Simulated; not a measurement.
# SiH4+ (doublet): one geometry, many settings at a displaced geometry (v2)

What do other methods and options give for SiH4+ (doublet) at this geometry, and how long do they take?

The runs use an electronic-structure code, Gaussian basis; the settings change from run to run.

11 further runs of the same task are left out: 3 that didn't finish, 8 set aside as unsound or not needed.

### 1 The geometry

The geometry is a PBE0/def2-TZVP stationary point (not a proven minimum) with its atoms shifted at random (size 0.100 Å).

5 atoms, charge 1, spin multiplicity 2.

Atoms are counted from 1 here; the program's logs count them from 0.

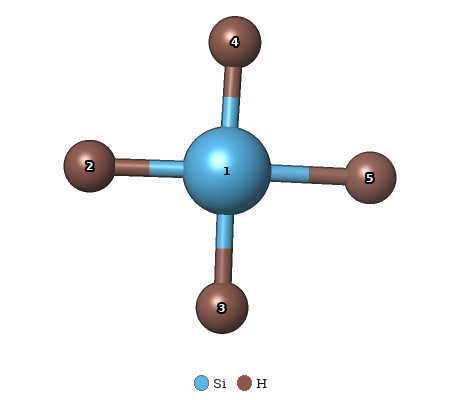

The structure; silicon blue, hydrogen brown; atoms are numbered from 1 in the order of the file.

As a file:

```xyz
5
charge 1, multiplicity 2
Si    0.01150    0.00607    0.00140
H    -0.16454    1.10530    1.09677
H    -0.09360   -1.10181    1.09555
H     0.02320    1.01058   -1.06771
H    -0.08554   -1.18324   -1.16363
```

### 2 HF/6-31G

Contents of in.yaml:

```yaml
crystal:
  periodic: [false, false, false]
  atoms:
    - {symbol: Si, position_ang: [0.011501, 0.006071, 0.001400]}
    - {symbol: H, position_ang: [-0.164539, 1.105304, 1.096773]}
    - {symbol: H, position_ang: [-0.093596, -1.101809, 1.095550]}
    - {symbol: H, position_ang: [0.023199, 1.010581, -1.067708]}
    - {symbol: H, position_ang: [-0.085537, -1.183241, -1.163634]}
basis:
  gaussian: {orbitals: 6-31G}
total_charge: 1
magnetization: {spin_polarized: true, initial_magnetization: 1}
hamiltonian: {xc: hf}
accuracy: high
output: {forces: true, orbitals: {seedname: orbitals}}
```

Started as:

```
$ dft run in.yaml --threads 1 --pin off --events-out ev --progress --plain --max-ram 2393MiB
```

Output:

```text
Functional definition: HF
  name "HF"
  cite "Fock, Z. Phys. 61, 126 (1930) doi:10.1007/BF01340294"
  parent pbe
  exchange = exact_x
  correlation = 0
471 factors; integrals over basis functions are off by at most 3.5e-9 eV
mean field evaluation 1: about -7910.4350 eV, gradient 6.1e0 eV
mean field evaluation 2: about -7910.4358 eV, gradient 6.1e0 eV
mean field evaluation 4: about -7911.0000 eV, gradient 1.2e0 eV
mean field evaluation 8: about -7911.0408 eV, gradient 4.8e-3 eV
mean field -7911.04082045 eV, -290.7253878555 hartree, gradient 2.9e-8 eV, S^2 0.822806; 0 other end points of the search recorded, 0 dependent functions left out
the calculation of the forces begins
reference -7911.04082045 eV, -290.7253878555 hartree; 9, 8 occupied and 12, 13 virtual orbitals, 471 factors
Total energy: -7911.04082045 eV, -290.7253878555 hartree
Atom 0 at     0.011501     0.006071     0.001400 Å, force    -0.823475    -0.481125     0.834316 eV/Å
Atom 1 at    -0.164539     1.105304     1.096773 Å, force     0.081111    -0.198371    -0.063697 eV/Å
Atom 2 at    -0.093596    -1.101809     1.095550 Å, force     0.327265    -0.022566    -0.331522 eV/Å
Atom 3 at     0.023199     1.010581    -1.067708 Å, force     0.360351     0.499260    -0.834847 eV/Å
Atom 4 at    -0.085537    -1.183241    -1.163634 Å, force     0.054748     0.202802     0.395750 eV/Å
Dipole moment:     0.039357    -0.052457    -0.017040 e Å
```

Wall time 0.51 s (1 thread of Intel Xeon Platinum 8259CL at 2.50GHz, shared host).

From the report: ⟨S²⟩ of the determinant 0.823 (pure doublet: 0.75).

### 3 CASCI(3,3)/STO-3G

Changes to in.yaml since step 2:

```diff
@@ -9,7 +9,6 @@
 basis:
-  gaussian: {orbitals: 6-31G}
+  gaussian: {orbitals: STO-3G}
 total_charge: 1
-magnetization: {spin_polarized: true, initial_magnetization: 1}
-hamiltonian: {xc: hf}
-accuracy: high
-output: {forces: true, orbitals: {seedname: orbitals}}
+magnetization: {spin_polarized: false, initial_magnetization: 1}
+correlation: {active_space: {window: {electrons: 3, orbitals: 3}, fixed_orbitals: true}}
+scf: {lower_state_search: off}
```

Launched as before.

Output:

```text
Functional definition: HF
  name "HF"
  cite "Fock, Z. Phys. 61, 126 (1930) doi:10.1007/BF01340294"
  parent pbe
  exchange = exact_x
  correlation = 0
these checks for a lower state are left out or cut short: stability, starts, cluster_reference, orbital_swaps, neighbouring_geometries, increment
145 factors; integrals over basis functions are off by at most 1.5e-5 eV
mean field evaluation 1: about -7822.0125 eV, gradient 8.6e0 eV
mean field evaluation 2: about -7822.0229 eV, gradient 8.6e0 eV
mean field evaluation 4: about -7822.3661 eV, gradient 4.5e-1 eV
mean field evaluation 8: about -7822.3779 eV, gradient 1.5e-2 eV
mean field -7822.37793197 eV, -287.4670868015 hartree, gradient 1.9e-6 eV, S^2 0.750000; 0 other end points of the search recorded, 0 dependent functions left out
reference -7822.37793197 eV, -287.4670868015 hartree; 9, 8 occupied and 4, 5 virtual orbitals, 145 factors
state -7822.38606826 eV, -287.4673858050 hartree
Total energy: -7822.38606826 eV, -287.4673858050 hartree
Checks for a lower state left out: stability, starts, cluster_reference, orbital_swaps, neighbouring_geometries, increment
```

Run time: 0.09 s. Hardware: 1 thread of Intel Xeon Platinum 8259CL at 2.50GHz, shared host.

From the report: 9 determinants; active occupations 2.00, 1.00, 0.00.

### 4 NEVPT4(SD)(3,5)/6-31G

Changes to in.yaml since step 3:

```diff
@@ -9,6 +9,5 @@
 basis:
-  gaussian: {orbitals: STO-3G}
+  gaussian: {orbitals: 6-31G}
 total_charge: 1
 magnetization: {spin_polarized: false, initial_magnetization: 1}
-correlation: {active_space: {window: {electrons: 3, orbitals: 3}, fixed_orbitals: true}}
-scf: {lower_state_search: off}
+correlation: {method: fic_nevpt4_sd, electrons: all, active_space: {window: {electrons: 3, orbitals: 5}}}
```

Same command.

Output:

```text
Functional definition: HF
  name "HF"
  cite "Fock, Z. Phys. 61, 126 (1930) doi:10.1007/BF01340294"
  parent pbe
  exchange = exact_x
  correlation = 0
268 factors; integrals over basis functions are off by at most 2.0e-4 eV
mean field evaluation 1: about -7910.3990 eV, gradient 6.3e0 eV
mean field evaluation 2: about -7910.3993 eV, gradient 6.3e0 eV
mean field evaluation 4: about -7910.6289 eV, gradient 3.3e-1 eV
mean field evaluation 8: about -7910.6355 eV, gradient 7.3e-3 eV
mean field -7910.63554004 eV, -290.7104940752 hartree, gradient 7.9e-6 eV, S^2 0.750000; 0 other end points of the search recorded, 0 dependent functions left out
reference -7910.63554004 eV, -290.7104940752 hartree; 9, 8 occupied and 12, 13 virtual orbitals, 268 factors
state -7911.46812922 eV, -290.7410911630 hartree
state -7911.46812922 eV, -290.7410911630 hartree; corrected -7913.18647229 eV, -290.8042391063 hartree
Total energy: -7913.18647229 eV, -290.8042391063 hartree
```

Wall time 0.78 s (1 thread of Intel Xeon Platinum 8259CL at 2.50GHz, shared host).

From the report: 50 determinants; active occupations 1.96, 1.00, 0.03, 0.01, 0.00.

### 5 CASCI(3,7)/6-31G

Changes to in.yaml since step 4:

```diff
@@ -12,2 +12,3 @@
 magnetization: {spin_polarized: false, initial_magnetization: 1}
-correlation: {method: fic_nevpt4_sd, electrons: all, active_space: {window: {electrons: 3, orbitals: 5}}}
+correlation: {active_space: {window: {electrons: 3, orbitals: 7}, fixed_orbitals: true, states: [{multiplicity: 2, weights: [1, 1]}]}}
+output: {forces: true}
```

Launched as before.

Output:

```text
Functional definition: HF
  name "HF"
  cite "Fock, Z. Phys. 61, 126 (1930) doi:10.1007/BF01340294"
  parent pbe
  exchange = exact_x
  correlation = 0
457 factors; integrals over basis functions are off by at most 3.7e-8 eV
mean field evaluation 1: about -7910.3987 eV, gradient 6.3e0 eV
mean field evaluation 2: about -7910.3993 eV, gradient 6.3e0 eV
mean field evaluation 4: about -7910.6290 eV, gradient 3.3e-1 eV
mean field evaluation 8: about -7910.6356 eV, gradient 7.4e-3 eV
mean field -7910.63563083 eV, -290.7104974115 hartree, gradient 8.7e-6 eV, S^2 0.750000; 0 other end points of the search recorded, 0 dependent functions left out
reference -7910.63563083 eV, -290.7104974115 hartree; 9, 8 occupied and 12, 13 virtual orbitals, 457 factors
state -7910.87933616 eV, -290.7194534173 hartree
state -7908.85944571 eV, -290.6452238124 hartree
the calculation of the forces begins
Total energy: -7909.86939094 eV, -290.6823386149 hartree
Atom 0 at     0.011501     0.006071     0.001400 Å, force     0.188238    -0.808684     1.458852 eV/Å
Atom 1 at    -0.164539     1.105304     1.096773 Å, force    -0.092127     0.438489     0.342745 eV/Å
Atom 2 at    -0.093596    -1.101809     1.095550 Å, force     0.014389     0.320693    -0.821355 eV/Å
Atom 3 at     0.023199     1.010581    -1.067708 Å, force    -0.038788     0.412129    -0.747315 eV/Å
Atom 4 at    -0.085537    -1.183241    -1.163634 Å, force    -0.071712    -0.362627    -0.232927 eV/Å
Dipole moment:    -0.037253    -0.066717    -0.040242 e Å
```

It took 0.51 s on 1 thread of Intel Xeon Platinum 8259CL at 2.50GHz, shared host.

From the report: 147 determinants; active occupations (of the averaged states) 1.92, 0.56, 0.50, 0.01, 0.00, 0.00, 0.00.

### 6 HF/def2-SVP

Contents of in.yaml:

```yaml
crystal:
  periodic: [false, false, false]
  atoms:
    - {symbol: Si, position_ang: [0.011501, 0.006071, 0.001400]}
    - {symbol: H, position_ang: [-0.164539, 1.105304, 1.096773]}
    - {symbol: H, position_ang: [-0.093596, -1.101809, 1.095550]}
    - {symbol: H, position_ang: [0.023199, 1.010581, -1.067708]}
    - {symbol: H, position_ang: [-0.085537, -1.183241, -1.163634]}
basis:
  gaussian: {orbitals: def2-SVP}
total_charge: 1
magnetization: {spin_polarized: true, initial_magnetization: 1}
hamiltonian: {xc: hf}
output: {forces: true, orbitals: {seedname: orbitals}}
```

Same command.

Output:

```text
Functional definition: HF
  name "HF"
  cite "Fock, Z. Phys. 61, 126 (1930) doi:10.1007/BF01340294"
  parent pbe
  exchange = exact_x
  correlation = 0
375 factors; integrals over basis functions are off by at most 1.2e-3 eV
mean field evaluation 1: about -7909.7409 eV, gradient 6.6e0 eV
mean field evaluation 2: about -7909.7411 eV, gradient 6.6e0 eV
mean field evaluation 4: about -7910.3068 eV, gradient 1.1e0 eV
mean field evaluation 8: about -7910.3406 eV, gradient 8.2e-3 eV
mean field -7910.34059652 eV, -290.6996551007 hartree, gradient 2.2e-5 eV, S^2 0.806823; 0 other end points of the search recorded, 0 dependent functions left out
the calculation of the forces begins
reference -7910.34059652 eV, -290.6996551007 hartree; 9, 8 occupied and 29, 30 virtual orbitals, 375 factors
Total energy: -7910.34059652 eV, -290.6996551007 hartree
Atom 0 at     0.011501     0.006071     0.001400 Å, force    -0.914087    -0.237780     0.980079 eV/Å
Atom 1 at    -0.164539     1.105304     1.096773 Å, force     0.161627    -0.528020    -0.352206 eV/Å
Atom 2 at    -0.093596    -1.101809     1.095550 Å, force     0.316896     0.074847    -0.557766 eV/Å
Atom 3 at     0.023199     1.010581    -1.067708 Å, force     0.336674     0.267860    -0.724732 eV/Å
Atom 4 at    -0.085537    -1.183241    -1.163634 Å, force     0.098890     0.423092     0.654626 eV/Å
Dipole moment:     0.034412    -0.105533    -0.039063 e Å
```

It took 0.36 s on 1 thread of Intel Xeon Platinum 8259CL at 2.50GHz, shared host.

From the report: ⟨S²⟩ of the determinant 0.807 (pure doublet: 0.75).

### 7 CASSCF(1,6)/6-31G

Changes to in.yaml since step 6:

```diff
@@ -9,6 +9,5 @@
 basis:
-  gaussian: {orbitals: def2-SVP}
+  gaussian: {orbitals: 6-31G}
 total_charge: 1
-magnetization: {spin_polarized: true, initial_magnetization: 1}
-hamiltonian: {xc: hf}
-output: {forces: true, orbitals: {seedname: orbitals}}
+magnetization: {spin_polarized: false, initial_magnetization: 1}
+correlation: {active_space: {window: {electrons: 1, orbitals: 6}}}
```

The command is unchanged.

Output:

```text
Functional definition: HF
  name "HF"
  cite "Fock, Z. Phys. 61, 126 (1930) doi:10.1007/BF01340294"
  parent pbe
  exchange = exact_x
  correlation = 0
268 factors; integrals over basis functions are off by at most 2.0e-4 eV
mean field evaluation 1: about -7910.3990 eV, gradient 6.3e0 eV
mean field evaluation 2: about -7910.3993 eV, gradient 6.3e0 eV
mean field evaluation 4: about -7910.6289 eV, gradient 3.3e-1 eV
mean field evaluation 8: about -7910.6355 eV, gradient 7.3e-3 eV
mean field -7910.63554004 eV, -290.7104940752 hartree, gradient 7.9e-6 eV, S^2 0.750000; 0 other end points of the search recorded, 0 dependent functions left out
reference -7910.63554004 eV, -290.7104940752 hartree; 9, 8 occupied and 12, 13 virtual orbitals, 268 factors
state -7910.63554004 eV, -290.7104940752 hartree
Total energy: -7910.63554004 eV, -290.7104940752 hartree
```

Wall time 0.3 s (1 thread of Intel Xeon Platinum 8259CL at 2.50GHz, shared host).

From the report: 6 determinants; active occupations 1.00, 0.00, 0.00, 0.00, 0.00, 0.00. With so small a space the active step adds no correlation: the energy is the mean field's.

### 8 CASSCF(1,10)/6-31G*

Changes to in.yaml since step 7:

```diff
@@ -9,5 +9,5 @@
 basis:
-  gaussian: {orbitals: 6-31G}
+  gaussian: {orbitals: "6-31G*"}
 total_charge: 1
 magnetization: {spin_polarized: false, initial_magnetization: 1}
-correlation: {active_space: {window: {electrons: 1, orbitals: 6}}}
+correlation: {active_space: {window: {electrons: 1, orbitals: 10}, states: [{multiplicity: 2, weights: [1, 1]}], root: 1}}
```

The command is unchanged.

Output:

```text
Functional definition: HF
  name "HF"
  cite "Fock, Z. Phys. 61, 126 (1930) doi:10.1007/BF01340294"
  parent pbe
  exchange = exact_x
  correlation = 0
517 factors; integrals over basis functions are off by at most 2.1e-7 eV
mean field evaluation 1: about -7911.5508 eV, gradient 6.7e0 eV
mean field evaluation 2: about -7911.5780 eV, gradient 6.7e0 eV
mean field evaluation 4: about -7911.8342 eV, gradient 4.0e-1 eV
mean field evaluation 8: about -7911.8405 eV, gradient 1.6e-1 eV
mean field -7911.84264589 eV, -290.7548543969 hartree, gradient 1.1e-6 eV, S^2 0.750000; 0 other end points of the search recorded, 0 dependent functions left out
reference -7911.84264589 eV, -290.7548543969 hartree; 9, 8 occupied and 18, 19 virtual orbitals, 517 factors
state -7911.78484125 eV, -290.7527301157 hartree
state -7908.58900537 eV, -290.6352853132 hartree
Total energy: -7908.58900537 eV, -290.6352853132 hartree
```

It took 0.73 s on 1 thread of Intel Xeon Platinum 8259CL at 2.50GHz, shared host.

From the report: 10 determinants; active occupations (of the averaged states) 0.50, 0.50, 0.00, 0.00, 0.00, 0.00, 0.00, 0.00, 0.00, 0.00.

### 9 CASSCF(3,5)/def2-SVP

Changes to in.yaml since step 8:

```diff
@@ -9,5 +9,7 @@
 basis:
-  gaussian: {orbitals: "6-31G*"}
+  gaussian: {orbitals: def2-SVP}
 total_charge: 1
 magnetization: {spin_polarized: false, initial_magnetization: 1}
-correlation: {active_space: {window: {electrons: 1, orbitals: 10}, states: [{multiplicity: 2, weights: [1, 1]}], root: 1}}
+correlation: {active_space: {window: {electrons: 3, orbitals: 5}}}
+scf: {lower_state_search: off}
+output: {forces: true}
```

The command is unchanged.

Output:

```text
Functional definition: HF
  name "HF"
  cite "Fock, Z. Phys. 61, 126 (1930) doi:10.1007/BF01340294"
  parent pbe
  exchange = exact_x
  correlation = 0
these checks for a lower state are left out or cut short: stability, starts, cluster_reference, orbital_swaps, neighbouring_geometries, increment
375 factors; integrals over basis functions are off by at most 1.2e-3 eV
mean field evaluation 1: about -7909.7137 eV, gradient 7.0e0 eV
mean field evaluation 2: about -7909.7138 eV, gradient 7.0e0 eV
mean field evaluation 4: about -7909.9897 eV, gradient 4.2e-1 eV
mean field evaluation 8: about -7909.9997 eV, gradient 1.6e-3 eV
mean field -7909.99966185 eV, -290.6871259827 hartree, gradient 2.1e-6 eV, S^2 0.750000; 0 other end points of the search recorded, 0 dependent functions left out
reference -7909.99966185 eV, -290.6871259827 hartree; 9, 8 occupied and 29, 30 virtual orbitals, 375 factors
state -7910.80593773 eV, -290.7167560749 hartree
the calculation of the forces begins
Total energy: -7910.80593773 eV, -290.7167560749 hartree
Atom 0 at     0.011501     0.006071     0.001400 Å, force    -0.851633    -0.716409     1.085547 eV/Å
Atom 1 at    -0.164539     1.105304     1.096773 Å, force     0.037760    -0.074683    -0.015186 eV/Å
Atom 2 at    -0.093596    -1.101809     1.095550 Å, force     0.405895     0.370297    -0.852881 eV/Å
Atom 3 at     0.023199     1.010581    -1.067708 Å, force     0.384760     0.159182    -0.610106 eV/Å
Atom 4 at    -0.085537    -1.183241    -1.163634 Å, force     0.023218     0.261612     0.392626 eV/Å
Dipole moment:     0.035071    -0.082510    -0.049087 e Å
Checks for a lower state left out: stability, starts, cluster_reference, orbital_swaps, neighbouring_geometries, increment
```

Wall time 0.48 s (1 thread of Intel Xeon Platinum 8259CL at 2.50GHz, shared host).

From the report: 50 determinants; active occupations 1.96, 1.00, 0.02, 0.01, 0.00.

### 10 CISD/6-31G

Changes to in.yaml since step 9:

```diff
@@ -9,7 +9,6 @@
 basis:
-  gaussian: {orbitals: def2-SVP}
+  gaussian: {orbitals: 6-31G, point_charges: [{charge: -0.50, position_ang: [2.579, 0.122, 0.617]}]}
 total_charge: 1
 magnetization: {spin_polarized: false, initial_magnetization: 1}
-correlation: {active_space: {window: {electrons: 3, orbitals: 5}}}
-scf: {lower_state_search: off}
-output: {forces: true}
+correlation: {active_space: {ras: {orbitals: [3, 1, 12], electrons: 7, max_holes: 2, max_particles: 2}, fixed_orbitals: true}}
+accuracy: high
```

Launched as before.

Output:

```text
Functional definition: HF
  name "HF"
  cite "Fock, Z. Phys. 61, 126 (1930) doi:10.1007/BF01340294"
  parent pbe
  exchange = exact_x
  correlation = 0
471 factors; integrals over basis functions are off by at most 3.5e-9 eV
mean field evaluation 1: about -7913.3833 eV, gradient 6.5e0 eV
mean field evaluation 2: about -7913.3841 eV, gradient 6.4e0 eV
mean field evaluation 4: about -7913.6180 eV, gradient 2.8e-1 eV
mean field evaluation 8: about -7913.6222 eV, gradient 2.6e-5 eV
mean field -7913.62218838 eV, -290.8202513771 hartree, gradient 4.6e-8 eV, S^2 0.750000; 0 other end points of the search recorded, 0 dependent functions left out
reference -7913.62218838 eV, -290.8202513771 hartree; 9, 8 occupied and 12, 13 virtual orbitals, 471 factors
state -7916.02048102 eV, -290.9083870062 hartree
Total energy: -7916.02048102 eV, -290.9083870062 hartree
```

Run time: 0.42 s. Hardware: 1 thread of Intel Xeon Platinum 8259CL at 2.50GHz, shared host.

From the report: 3,616 determinants.

### 11 All runs side by side

Where basis and cores are those of an earlier FCI/6-31G run (-7913.1796 eV), and the state is the same kind, the miss against it is given.

```tsv
level	correlated	functions	energy (eV)	from FCI (meV)	time
HF/6-31G		21	-7911.0408	2138.8	0.51 s
CASCI(3,3)/STO-3G		13	-7822.3861		0.09 s
NEVPT4(SD)(3,5)/6-31G	all	21	-7913.1865		0.78 s
CASCI(3,7)/6-31G (mean of several states)		21	-7909.8694		0.51 s
HF/def2-SVP		38	-7910.3406		0.36 s
CASSCF(1,6)/6-31G		21	-7910.6355	2544.0	0.3 s
CASSCF(1,10)/6-31G* (excited root 1 of an average)		27	-7908.5890		0.73 s
CASSCF(3,5)/def2-SVP		38	-7910.8059		0.48 s
CISD/6-31G (beside a point charge)	outside noble gas	21	-7916.0205		0.42 s
```

### 12 Summary of results

| quantity | value |
| --- | --- |
| runs | 9 |
| quickest | CASCI(3,3)/STO-3G, 0.09 s |
| slowest | NEVPT4(SD)(3,5)/6-31G, 0.78 s |

In words: Total energies in different bases, with other cores or another treatment of relativity can't be set against each other. NEVPT4(SD)(3,5)/6-31G took 9 times as long as CASCI(3,3)/STO-3G; the jobs differ in more than the method. Hartree-Fock, CASSCF and CASCI lack dynamic correlation by design.
